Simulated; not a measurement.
## AlH8: single-point calculation

System: AlH8 (I4/mmm, 9 atoms in the cell).
Method: DFT PBE, scalar-relativistic, plane waves, PAW, no spin polarisation.

The structure was made by a generator, so it may or may not be a known phase. Figures and captions count atoms from 1; the log counts them from 0 in places.

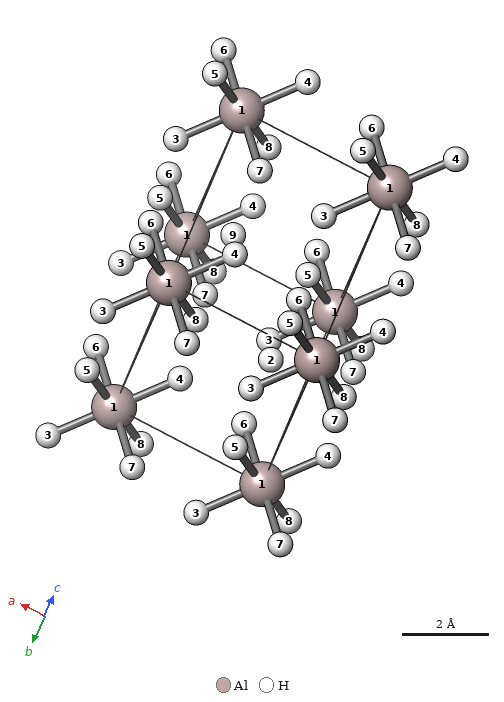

The input geometry (ball-and-stick view of the cell of the calculation, seen at an oblique angle; atoms are numbered from 1 in the order of the input). An atom can appear more than once, as a periodic image.

**The input**
```yaml
crystal:
  lattice:
    - [-2.61520328, 2.61520328, 2.83395878]
    - [2.61520328, -2.61520328, 2.83395878]
    - [2.61520328, 2.61520328, -2.83395878]
  atoms:
    - { symbol: Al, position: [0.0, 0.0, 0.0] }
    - { symbol: H, position: [0.25, 0.75, 0.5] }
    - { symbol: H, position: [0.29861277, 0.29861277, 0.0] }
    - { symbol: H, position: [0.70138723, 0.70138723, 0.0] }
    - { symbol: H, position: [0.24106817, 0.24106817, 0.48213634] }
    - { symbol: H, position: [0.24106817, 0.75893183, 0.0] }
    - { symbol: H, position: [0.75893183, 0.24106817, 0.0] }
    - { symbol: H, position: [0.75893183, 0.75893183, 0.51786366] }
    - { symbol: H, position: [0.75, 0.25, 0.5] }
basis:
  ecutwfc: 420
kpoints:
  mp_grid: { grid: [6, 6, 6] }
hamiltonian:
  xc: pbe
scf:
  occupations: { method: gaussian, width: 0.1 }
  lower_state_search: "off"
output:
  forces: true
  stress: true
  eigenvalues: true
```

Hardware: 1 thread of Arm Neoverse N1, 54 GiB of memory available, shared host.

Launch command:
```bash
dft run input.yaml --threads 1 --pin off --max-ram 2560MiB --backend cpu --events-out ev --progress --plain --runs-dir out
```

**The program's output**
```
Engine: dft, aarch64-unknown-linux-gnu
Pseudopotentials: kind: paw
Pseudopotential: Al, paw, valence charge 3, recommended cutoff 420 eV (normal), Al.paw
Pseudopotential: H, paw, valence charge 1, recommended cutoff 420 eV (normal), H.paw
Functional definition: PBE
  parameter kappa = 0.804
  parameter beta = 0.06672455060314922
  exchange = pbe_x(kappa = kappa, mu = beta*pi^2/3)
  correlation = pbe_c(beta = beta)
Crystal: 9 atoms, lattice volume = 77.529 Å³
Basis set: ecut = 420 eV, 1521 PW (Γ), exchange–correlation on 64×64×64 points (8 copies of the dense FFT grid, shifted against one another)
Bands: 15, of which v1, the nominal top of the filled ones, is band 6 counted from 1 (5 counted from 0)
Symmetry: 16 space group operations
Space group: I4/mmm (ITA 139), of the structure as read, at distance tolerance 4.3e-5 Å
k-points: 30 of 216
Non-local potential: Al, projectors of the file, l = 0: 2, l = 1: 2, l = 2: 1
Non-local potential: H, projectors of the file, l = 0: 2, l = 1: 1
PAW form: soft (Blöchl's): semilocal exchange-correlation on the pseudo side does not see the compensation charge
PAW one-centre angular grid: Al, 110 points (default); XC on 64 Gauss nodes
PAW one-centre angular grid: H, 110 points (default); XC on 64 Gauss nodes
Initial density: superposition of atomic densities (neutral atoms: chi_scale 0, normalization atom), corrected by the library's trained network
Initial wavefunctions: pseudopotential atomic-orbital guess
Functional: x = pbe(κ = 0.804, μ = 0.2195149727645171), c = pbe(β = 0.06672455060314922)
SCF iter   1: F=—  HF=-653.502148 eV  |F-HF|=—  |Δ(HF+E_count)|=         —  Δρ=1.36e-2  dr2=2.07e-1  ethr=1.77e-3  ⟨swp⟩=5.1  Hψ=2690  notcnv=0  defer=14
preconditioner: auto → Kerker (q_TF=auto, 1.970 Å⁻¹)  [metal: Δε(μ)=0.024 eV  Ē_g=9.955 eV  σ=0.100 eV  W_gap=0.14  n_scr=12 (ndim 8)  ℏωp=14.0 eV  f_vac=0.000  D(μ)=3.69/eV (n_scr^D=42)]
SCF iter   2: F=—  HF=-653.484671 eV  |F-HF|=—  |Δ(HF+E_count)|=   1.75e-2  Δρ=7.31e-3  dr2=5.61e-2  ethr=1.77e-3  ⟨swp⟩=1.0  Hψ=690  notcnv=0  defer=15
SCF iter   3: F=—  HF=-653.478822 eV  |F-HF|=—  |Δ(HF+E_count)|=   5.85e-3  Δρ=8.54e-4  dr2=2.98e-4  ethr=5.10e-4  ⟨swp⟩=1.0  Hψ=379  notcnv=0  defer=28
SCF iter   4: F=—  HF=-653.479579 eV  |F-HF|=—  |Δ(HF+E_count)|=   7.57e-4  Δρ=2.45e-4  dr2=4.54e-5  ethr=2.70e-6  ⟨swp⟩=2.0  Hψ=550  notcnv=0  defer=28
SCF iter   5: F=—  HF=-653.479636 eV  |F-HF|=—  |Δ(HF+E_count)|=   5.77e-5  Δρ=5.80e-5  dr2=1.95e-6  ethr=4.12e-7  ⟨swp⟩=1.0  Hψ=379  notcnv=0  defer=28
SCF iter   6: F=-653.479637 eV  HF=-653.479637 eV  |F-HF|=4.71e-9  |Δ(HF+E_count)|=   5.26e-7  Δρ=8.14e-6  dr2=4.60e-8  ethr=9.09e-10  ⟨swp⟩=7.1  Hψ=2221  notcnv=0
SCF 1 converged in 6 iterations: F = -653.479637 eV  dr2 = 4.60e-8
  greatest PAW one-centre occupation: 0.424 electrons in one spin orbital (limit 2), on the Al atom at site 0 (counted from 0), in its partial waves of l = 0
SCF converged after 6 iterations
Free energy (F): -653.479637 eV
Harris-Foulkes:  -653.479637 eV  (|F-HF|=4.71e-9)
Internal energy: -653.458323 eV  (E = F + TS)
E sigma→0 (E₀):  -653.468980 eV
Entropy (-TS):   -0.021314 eV (-2.368 meV/atom)
Fermi energy:    -1.081220 eV
--- Per-component energies (eV) ---
  E_band       = -43.203482
  E_kinetic    = 111.665158
  E_local      = -88.789078  (includes V_loc(G=0)·N_el)
  E_nonlocal   = 19.939763
  E_hartree    = 14.699916
  E_xc         = -100.856434
  E_vxc        = -107.901532  (∫ρ·V_xc dr)
  E_paw        = -470.529136  (= ΣΔE_a)
  E_vpaw       = -7.510187  (= ΣTr[D̂ρ^β])
  E_aug_tail   = -0.007299  (compensation charges beyond the density's cutoff)
  E_ewald      = -139.581214
  E_smearing   = -0.021314  (= −TS)
  E_closure    = 0.000000  (closes the sum)
  Σ components = -653.479637   (vs F -653.479637, Δ=0.00e0)
--- Forces (eV/Å), atoms counted from 1 ---
  atom   1  Al    -0.00000000     0.00000000     0.00000000
  atom   2  H      0.00000000     0.00000000     0.00000000
  atom   3  H     -0.00000000     0.00000000     0.46114065
  atom   4  H      0.00000000     0.00000000    -0.46114065
  atom   5  H      0.17525843     0.17525843     0.00000000
  atom   6  H     -0.17525843     0.17525843     0.00000000
  atom   7  H      0.17525843    -0.17525843     0.00000000
  atom   8  H     -0.17525843    -0.17525843     0.00000000
  atom   9  H      0.00000000     0.00000000     0.00000000
  max |Σ_I F_I| component: 2.22e-16 eV/Å
--- Stress (GPa, compression-positive) ---
       -8.333211       0.000000       0.000000
        0.000000      -8.333211       0.000000
        0.000000       0.000000      -5.575857
  P = ⅓ Tr σ = -7.4141 GPa (-74.141 kbar)
--- Band table (eV; the first three rows and the last of 30) ---
  k-point 0: bands = ["-8.9145", "-2.5204", "-2.4212", "-2.4212", "-1.1956", "-1.1275", "-0.9706", "1.0538", "4.5590", "5.2259", "5.2259", "5.4307", "5.4307", "5.5575", "10.7604"]
  k-point 1: bands = ["-8.6552", "-3.0886", "-2.6635", "-2.5435", "-1.8307", "-1.1702", "-0.9698", "1.2167", "4.9006", "5.4865", "5.8863", "5.8897", "6.3891", "6.9185", "10.9428"]
  k-point 2: bands = ["-7.9128", "-4.6558", "-2.9192", "-2.7666", "-2.5638", "-1.5089", "-0.4438", "1.0668", "6.1975", "6.2261", "7.4642", "7.6358", "8.0010", "9.8325", "10.0413"]
  k-point 29: bands = ["-6.1365", "-4.3956", "-4.0420", "-4.0420", "-3.7580", "-2.9320", "0.0404", "0.2763", "8.8774", "8.8774", "9.2195", "9.6705", "9.6705", "11.4665", "11.5476"]
```

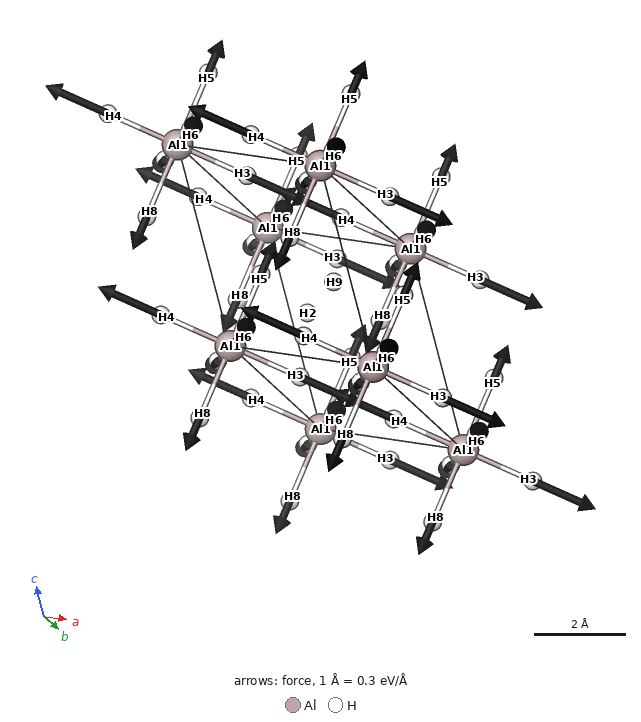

Forces on the atoms as black arrows (ball-and-stick view of the cell of the calculation, seen at an oblique angle; atoms are numbered from 1 in the order of the input). The largest act on H3, H4 (0.46 eV/Å); H5, H6, H7, H8 (0.25 eV/Å). The geometry is not a stationary point of this energy.

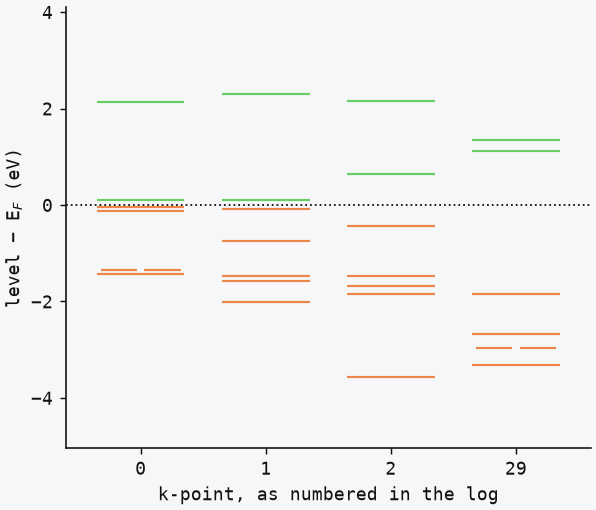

Kohn–Sham levels near the Fermi level (dotted) at the few k-points that the log prints; levels within 0.02 eV of each other stand side by side. The system is metallic on the full mesh.

**Key numbers**

| quantity | value |
| --- | --- |
| outcome | converged |
| space group (tolerance 0.01 Å) | I4/mmm (139) |
| electrons treated | 11 |
| free energy | −653.4796 eV |
| Fermi energy | −1.081 eV |
| gap on the k-point mesh | none (metallic) |
| pressure | −7.41 GPa |
| largest force (length of the vector) | 0.461 eV/Å |
| wall time | 3.6 s |
| peak memory | 0.31 GiB |

The cell is under a tension of 7.4 GPa at this level, so it is not at its equilibrium volume.
